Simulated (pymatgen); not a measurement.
# X-ray and neutron powder patterns of Sr₂CuP₂O₈

Sr₂CuP₂O₈ in the monoclinic space group C2/m, with a = 11.651 Å, b = 5.133 Å, c = 6.679 Å and β = 106.4° (computed by DFT). The two patterns below are simulations from the same structure, for Cu Kα radiation (1.5418 Å) and neutrons of 1.5402 Å (without magnetic scattering). The axis d doesn’t depend on the wavelength, so lines of the same planes stand at the same place.

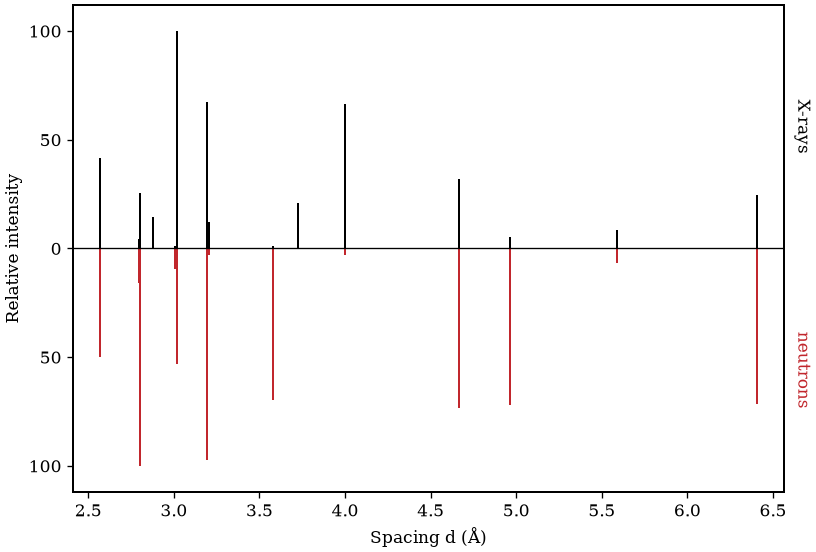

In the range that both cover, (310) (d = 3.015 Å) is the strongest line with X-rays and (112̄) (d = 2.799 Å) with neutrons. (112̄) goes from 25 % with X-rays to 100 % with neutrons. (111̄) goes from 67 % with X-rays to 3 % with neutrons. X-rays scatter from electrons, so Sr with 38 of them outweighs O with 8, and the atoms' scattering falls off towards small d. Neutrons scatter from nuclei, without such a fall-off, and with scattering lengths that have nothing to do with the number of electrons: 7.0 fm for Sr, 7.7 fm for Cu, 5.1 fm for P and 5.8 fm for O. Both patterns are scaled to their strongest line in the range shown; lines under about 0.5 % are missing.

What the underlying runs cost (pymatgen, Sr2CuP2O8), all on 1 thread of Arm Neoverse V2, shared host:

| run | wall time |
| --- | --- |
| X-ray powder pattern | 1.2 s |
| neutron powder pattern | 1.2 s |
